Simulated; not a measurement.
**Geometry relaxation of Al$_{12}$N (part 1 of 2)**

System: Al$_{12}$N (slab, 13 atoms in the cell).
Method: DFT PBE, scalar-relativistic, plane waves, PAW, PAW set soft_1, no spin polarisation.

The structure derives from an entry of the Crystallography Open Database. The input holds or restrains some coordinates. Forces given for the steps count only the free coordinates. Figures and captions count atoms from 1; the log counts them from 0 in places.

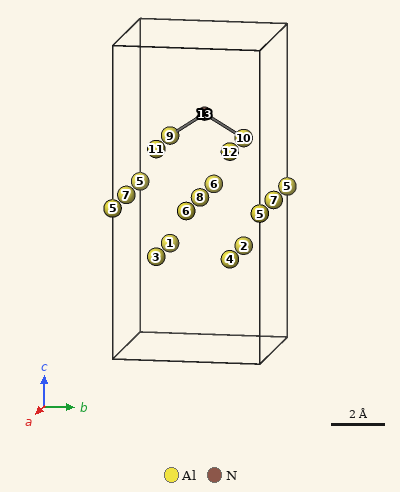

The structure as given in the input (ball-and-stick view of the cell of the calculation, with the vacuum cut short, seen slightly off an axis; atoms are numbered from 1 in the order of the input). An atom can appear more than once, as a periodic image.

### Input file
```yaml
crystal:
  lattice:
    - [5.7135165839, 0.0, 0.0]
    - [0.0, 5.7135165839, 0.0]
    - [0.0, 0.0, 19.674695409]
  atoms:
    - { symbol: Al, position: [0.25, 0.25, 0.2033068323] }
    - { symbol: Al, position: [0.25, 0.75, 0.2033068323] }
    - { symbol: Al, position: [0.75, 0.25, 0.2033068323] }
    - { symbol: Al, position: [0.75, 0.75, 0.2033068323] }
    - { symbol: Al, position: [0.0, 0.0, 0.3092728581] }
    - { symbol: Al, position: [0.0, 0.5, 0.3092728581] }
    - { symbol: Al, position: [0.5, 0.0, 0.3092728581] }
    - { symbol: Al, position: [0.5, 0.5, 0.3092728581] }
    - { symbol: Al, position: [0.25, 0.25, 0.4154928571] }
    - { symbol: Al, position: [0.25, 0.75, 0.4154928571] }
    - { symbol: Al, position: [0.75, 0.25, 0.4154928571] }
    - { symbol: Al, position: [0.75, 0.75, 0.4154928571] }
    - { symbol: "N", position: [0.3333333333, 0.5, 0.4655662024] }
basis:
  ecutwfc: 420
kpoints:
  mp_grid: { grid: [5, 5, 1] }
hamiltonian:
  xc: pbe
  pseudopotentials: { kind: paw, paw: { folder: soft_1 } }
scf:
  occupations: { method: gaussian, width: 0.1 }
output:
  forces: true
  eigenvalues: true
relax:
  adjacent_minimum: "off"
  f_tol: 0.025
  max_steps: 16
  constraints:
    - { sites: [0, 1, 2, 3, 4, 5, 6, 7, 8, 9, 10, 11] }
    - { sites: [12], fix: xy }
efield:
  axis: 3
  dipole_correction: true
  ramp_width: 0.04
```

Run on 1 thread of Intel Xeon (Granite Rapids), 32 GiB of memory available, shared host.

Launch command:
```bash
dft run input.yaml --threads 1 --pin off --max-ram 3072MiB --backend cpu --events-out ev --progress --plain --runs-dir out
```

### The program's output
```
Engine: dft, x86_64-unknown-linux-gnu
Pseudopotentials: kind: paw
Pseudopotential: Al, paw, valence charge 3, recommended cutoff 420 eV (normal), [file]
Pseudopotential: N, paw, valence charge 5, recommended cutoff 420 eV (normal), [file]
Functional definition: PBE
  parameter kappa = 0.804
  parameter beta = 0.06672455060314922
  exchange = pbe_x(kappa = kappa, mu = beta*pi^2/3)
  correlation = pbe_c(beta = beta)
Crystal: 13 atoms, lattice volume = 642.266 Å³
Basis set: ecut = 420 eV, 12653 PW (Γ), exchange–correlation on 80×80×270 points (8 copies of the dense FFT grid, shifted against one another)
Bands: 34, of which v1, the nominal top of the filled ones, is band 21 counted from 1 (20 counted from 0)
Symmetry: 2 space group operations
Space group: Pm (ITA 6), of the structure as read, at distance tolerance 8.6e-5 Å
k-points: 9 of 25 (time reversal used)
Non-local potential: Al, projectors of the file, l = 0: 2, l = 1: 2, l = 2: 1
Non-local potential: N, projectors of the file, l = 0: 2, l = 1: 2, l = 2: 1
PAW form: soft (Blöchl's): semilocal exchange-correlation on the pseudo side does not see the compensation charge
PAW one-centre angular grid: Al, 110 points (default); XC on 64 Gauss nodes
PAW one-centre angular grid: N, 110 points (default); XC on 64 Gauss nodes
Initial density: superposition of atomic densities (neutral atoms: chi_scale 0, normalization atom)
Initial wavefunctions: pseudopotential atomic-orbital guess
Functional: x = pbe(κ = 0.804, μ = 0.2195149727645171), c = pbe(β = 0.06672455060314922)
SCF iter   1: F=—  HF=-6835.288896 eV  |F-HF|=—  |Δ(HF+E_count)|=         —  Δρ=4.39e-2  dr2=2.87e1  ethr=3.10e-3  p=-0.000 e·Å  D=-3.88e-7 V/Å  ΔV_dip=0.00 eV  dr2_dipole=2.99e0  V_vac-E_F(+/−)=6.48/6.48 eV  ⟨swp⟩=9.3  Hψ=1936  notcnv=0
efield: sawtooth ramp at fractional position 0.8144 (placed from the atoms, in the widest stretch of the axis that holds none; the zero of the levels goes with the place), width 0.0400; the density the first Hamiltonian is built on has a dipole p = -0.000 e·Å; the dipole correction subtracts the counter field D = -3.88e-7 V/Å, which shifts the + side's vacuum level by +0.00 eV against the − side's; the planar-averaged density in the ramp window peaks in size at 3.6e-7 e/Å³
preconditioner: auto → LDOS  [metal: Δε(μ)=0.094 eV  Ē_g=6.475 eV  σ=0.100 eV  W_gap=0.43  n_scr=66 (ndim 8)  ℏωp=9.2 eV  f_vac=0.506  D(μ)=3.47/eV (n_scr^D=6)  β→1.0]
SCF iter   2: F=—  HF=-6838.047743 eV  |F-HF|=—  |Δ(HF+E_count)|=    2.76e0  Δρ=7.29e-2  dr2=9.64e1  ethr=3.10e-3  p=-0.341 e·Å  D=-9.60e-2 V/Å  ΔV_dip=1.89 eV  dr2_dipole=2.02e1  V_vac-E_F(+/−)=4.57/2.68 eV  ⟨swp⟩=5.9  Hψ=983  notcnv=0  defer=51  recentre
SCF iter   3: F=—  HF=-6830.467472 eV  |F-HF|=—  |Δ(HF+E_count)|=    7.58e0  Δρ=1.67e-2  dr2=5.50e0  ethr=3.10e-3  p=-0.041 e·Å  D=-1.17e-2 V/Å  ΔV_dip=0.23 eV  dr2_dipole=8.13e-1  V_vac-E_F(+/−)=5.52/5.29 eV  ⟨swp⟩=4.0  Hψ=948  notcnv=0  defer=45
SCF iter   4: F=—  HF=-6829.596731 eV  |F-HF|=—  |Δ(HF+E_count)|=   8.71e-1  Δρ=1.94e-3  dr2=2.78e-2  ethr=3.10e-3  p=-0.126 e·Å  D=-3.55e-2 V/Å  ΔV_dip=0.70 eV  dr2_dipole=2.06e-3  V_vac-E_F(+/−)=5.14/4.44 eV  ⟨swp⟩=2.6  Hψ=558  notcnv=0  defer=52
SCF iter   5: F=—  HF=-6829.597248 eV  |F-HF|=—  |Δ(HF+E_count)|=   5.18e-4  Δρ=6.09e-4  dr2=7.12e-3  ethr=6.79e-5  p=-0.146 e·Å  D=-4.12e-2 V/Å  ΔV_dip=0.81 eV  dr2_dipole=1.52e-3  V_vac-E_F(+/−)=5.16/4.35 eV  ⟨swp⟩=2.0  Hψ=492  notcnv=0  defer=53
SCF iter   6: F=—  HF=-6829.597212 eV  |F-HF|=—  |Δ(HF+E_count)|=   3.64e-5  Δρ=2.42e-4  dr2=1.67e-3  ethr=1.74e-5  p=-0.148 e·Å  D=-4.18e-2 V/Å  ΔV_dip=0.82 eV  dr2_dipole=3.71e-4  V_vac-E_F(+/−)=5.16/4.33 eV  ⟨swp⟩=2.3  Hψ=459  notcnv=0  defer=53
SCF iter   7: F=—  HF=-6829.597118 eV  |F-HF|=—  |Δ(HF+E_count)|=   9.38e-5  Δρ=8.97e-5  dr2=3.17e-4  ethr=4.08e-6  p=-0.148 e·Å  D=-4.17e-2 V/Å  ΔV_dip=0.82 eV  dr2_dipole=1.04e-4  V_vac-E_F(+/−)=5.15/4.33 eV  ⟨swp⟩=1.9  Hψ=369  notcnv=0  defer=53
SCF iter   8: F=—  HF=-6829.597113 eV  |F-HF|=—  |Δ(HF+E_count)|=   5.40e-6  Δρ=3.07e-5  dr2=3.25e-5  ethr=7.73e-7  p=-0.147 e·Å  D=-4.15e-2 V/Å  ΔV_dip=0.82 eV  dr2_dipole=9.04e-6  V_vac-E_F(+/−)=5.15/4.33 eV  ⟨swp⟩=1.3  Hψ=271  notcnv=0  defer=53
SCF iter   9: F=-6829.597114 eV  HF=-6829.597114 eV  |F-HF|=1.09e-7  |Δ(HF+E_count)|=   1.24e-6  Δρ=5.81e-6  dr2=4.41e-7  ethr=3.81e-8  p=-0.147 e·Å  D=-4.14e-2 V/Å  ΔV_dip=0.81 eV  dr2_dipole=1.03e-8  V_vac-E_F(+/−)=5.15/4.33 eV  ⟨swp⟩=25.0  Hψ=2419  notcnv=0
SCF 1 converged in 9 iterations: F = -6829.597114 eV  dr2 = 4.41e-7
  greatest PAW one-centre occupation: 0.819 electrons in one spin orbital (limit 2), on the N atom at site 12 (counted from 0), in its partial waves of l = 0
relax step   1: F+E_penalty+E_count = -6829.59711419 eV  Δ(F+E_penalty+E_count) = +0.000e0 eV  max|allowed force component| = 5.202e-2 eV/Å  Δτ_max = 0.0000 Å  (9 SCF iters, dr2 threshold 1.56e-5 eV, accepted)
Initial density: handed on by an earlier stage of this run
Initial wavefunctions: those handed on with the density
iter 1 solved again at ethr=1.27e-7 eV; its pass at ethr=3.10e-3 eV (dr2=5.20e-5 eV) is discarded
SCF iter   1: F=—  HF=-6829.597288 eV  |F-HF|=—  |Δ(HF+E_count)|=         —  Δρ=7.36e-5  dr2=5.04e-5  ethr=1.27e-7  p=-0.147 e·Å  D=-4.14e-2 V/Å  ΔV_dip=0.81 eV  dr2_dipole=1.24e-6  V_vac-E_F(+/−)=5.15/4.33 eV  ⟨swp⟩=1.3  Hψ=831  notcnv=0
efield: sawtooth ramp at fractional position 0.8144 (handed on by an earlier solve), width 0.0400; the density the first Hamiltonian is built on has a dipole p = -0.147 e·Å; the dipole correction subtracts the counter field D = -4.14e-2 V/Å, which shifts the + side's vacuum level by +0.81 eV against the − side's; the planar-averaged density in the ramp window peaks in size at 1.2e-6 e/Å³
preconditioner: auto → LDOS  [metal: Δε(μ)=0.030 eV  Ē_g=5.921 eV  σ=0.100 eV  W_gap=0.17  n_scr=66 (ndim 8)  ℏωp=9.2 eV  f_vac=0.530  D(μ)=7.48/eV (n_scr^D=28)  β→1.0]
SCF iter   2: F=—  HF=-6829.597183 eV  |F-HF|=—  |Δ(HF+E_count)|=   1.04e-4  Δρ=3.99e-5  dr2=7.64e-6  ethr=1.23e-7  p=-0.146 e·Å  D=-4.13e-2 V/Å  ΔV_dip=0.81 eV  dr2_dipole=1.51e-8  V_vac-E_F(+/−)=5.14/4.33 eV  ⟨swp⟩=2.0  Hψ=430  notcnv=0
SCF iter   3: F=—  HF=-6829.597190 eV  |F-HF|=—  |Δ(HF+E_count)|=   6.92e-6  Δρ=9.63e-6  dr2=1.22e-6  ethr=1.86e-8  p=-0.146 e·Å  D=-4.13e-2 V/Å  ΔV_dip=0.81 eV  dr2_dipole=9.55e-8  V_vac-E_F(+/−)=5.14/4.33 eV  ⟨swp⟩=2.0  Hψ=430  notcnv=0
SCF iter   4: F=—  HF=-6829.597191 eV  |F-HF|=—  |Δ(HF+E_count)|=   1.02e-6  Δρ=3.23e-6  dr2=1.74e-7  ethr=2.97e-9  p=-0.146 e·Å  D=-4.13e-2 V/Å  ΔV_dip=0.81 eV  dr2_dipole=3.07e-8  V_vac-E_F(+/−)=5.14/4.33 eV  ⟨swp⟩=2.0  Hψ=394  notcnv=0
SCF iter   5: F=-6829.597191 eV  HF=-6829.597191 eV  |F-HF|=3.08e-8  |Δ(HF+E_count)|=   1.87e-7  Δρ=6.56e-7  dr2=8.44e-9  ethr=2.44e-10  p=-0.146 e·Å  D=-4.12e-2 V/Å  ΔV_dip=0.81 eV  dr2_dipole=2.05e-9  V_vac-E_F(+/−)=5.14/4.33 eV  ⟨swp⟩=9.2  Hψ=1318  notcnv=0
SCF 2 converged in 5 iterations: F = -6829.597191 eV  dr2 = 8.44e-9
relax step   2: F+E_penalty+E_count = -6829.59719131 eV  Δ(F+E_penalty+E_count) = -7.712e-5 eV  max|allowed force component| = 3.423e-2 eV/Å  Δτ_max = 0.0018 Å  (5 SCF iters, accepted)
SCF iter   1: F=—  HF=-6829.597384 eV  |F-HF|=—  |Δ(HF+E_count)|=         —  Δρ=1.39e-4  dr2=1.82e-4  ethr=4.54e-6  p=-0.146 e·Å  D=-4.12e-2 V/Å  ΔV_dip=0.81 eV  dr2_dipole=5.45e-6  V_vac-E_F(+/−)=5.14/4.33 eV  ⟨swp⟩=2.2  Hψ=540  notcnv=0
efield: sawtooth ramp at fractional position 0.8144 (handed on by an earlier solve), width 0.0400; the density the first Hamiltonian is built on has a dipole p = -0.146 e·Å; the dipole correction subtracts the counter field D = -4.12e-2 V/Å, which shifts the + side's vacuum level by +0.81 eV against the − side's; the planar-averaged density in the ramp window peaks in size at 1.2e-6 e/Å³
preconditioner: auto → LDOS  [metal: Δε(μ)=0.032 eV  Ē_g=5.922 eV  σ=0.100 eV  W_gap=0.18  n_scr=66 (ndim 8)  ℏωp=9.2 eV  f_vac=0.530  D(μ)=7.47/eV (n_scr^D=28)  β→1.0]
SCF iter   2: F=—  HF=-6829.597326 eV  |F-HF|=—  |Δ(HF+E_count)|=   5.78e-5  Δρ=7.27e-5  dr2=2.47e-5  ethr=4.43e-7  p=-0.146 e·Å  D=-4.10e-2 V/Å  ΔV_dip=0.81 eV  dr2_dipole=7.12e-8  V_vac-E_F(+/−)=5.14/4.33 eV  ⟨swp⟩=2.0  Hψ=559  notcnv=0
SCF iter   3: F=—  HF=-6829.597248 eV  |F-HF|=—  |Δ(HF+E_count)|=   7.77e-5  Δρ=1.69e-5  dr2=3.93e-6  ethr=6.03e-8  p=-0.146 e·Å  D=-4.10e-2 V/Å  ΔV_dip=0.81 eV  dr2_dipole=4.26e-7  V_vac-E_F(+/−)=5.14/4.33 eV  ⟨swp⟩=2.0  Hψ=430  notcnv=0
SCF iter   4: F=—  HF=-6829.597251 eV  |F-HF|=—  |Δ(HF+E_count)|=   2.57e-6  Δρ=6.09e-6  dr2=6.48e-7  ethr=9.58e-9  p=-0.146 e·Å  D=-4.10e-2 V/Å  ΔV_dip=0.81 eV  dr2_dipole=1.24e-7  V_vac-E_F(+/−)=5.14/4.33 eV  ⟨swp⟩=2.0  Hψ=418  notcnv=0
SCF iter   5: F=-6829.597251 eV  HF=-6829.597251 eV  |F-HF|=6.19e-8  |Δ(HF+E_count)|=   4.12e-7  Δρ=1.12e-6  dr2=2.09e-8  ethr=2.44e-10  p=-0.146 e·Å  D=-4.10e-2 V/Å  ΔV_dip=0.81 eV  dr2_dipole=4.47e-9  V_vac-E_F(+/−)=5.14/4.33 eV  ⟨swp⟩=9.8  Hψ=1583  notcnv=0
SCF 3 converged in 5 iterations: F = -6829.597251 eV  dr2 = 2.09e-8
relax step   3: F+E_penalty+E_count = -6829.59725115 eV  Δ(F+E_penalty+E_count) = -5.984e-5 eV  max|allowed force component| = 6.351e-4 eV/Å  Δτ_max = 0.0034 Å  (5 SCF iters, accepted)
```

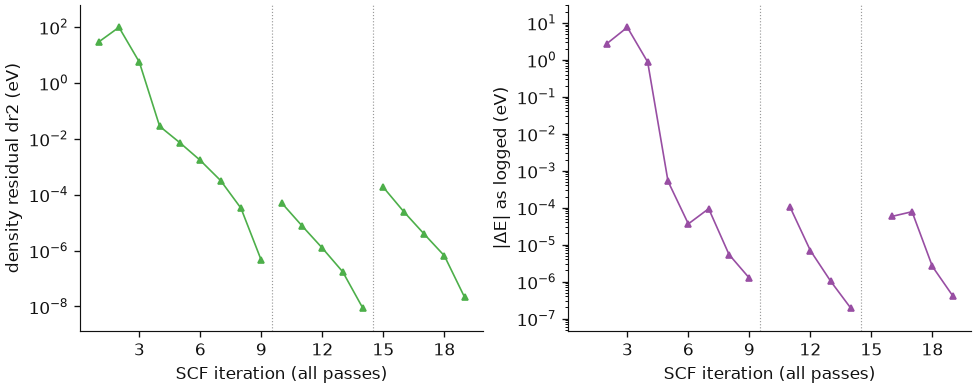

Convergence of the self-consistent field: density residual dr2 and size of the energy change against the SCF iteration. The dotted lines part the SCF passes of the relaxation: geometry steps, rejected trials and re-solves on a re-selected basis. The passes take 9, 5 and 5 iterations.

Run time: the PBE relaxation behind this (13 atoms in its input) took 26 s (wall time) on one thread of Intel Xeon 6975P-C (Granite Rapids). The machine was shared, and the program was a development build.
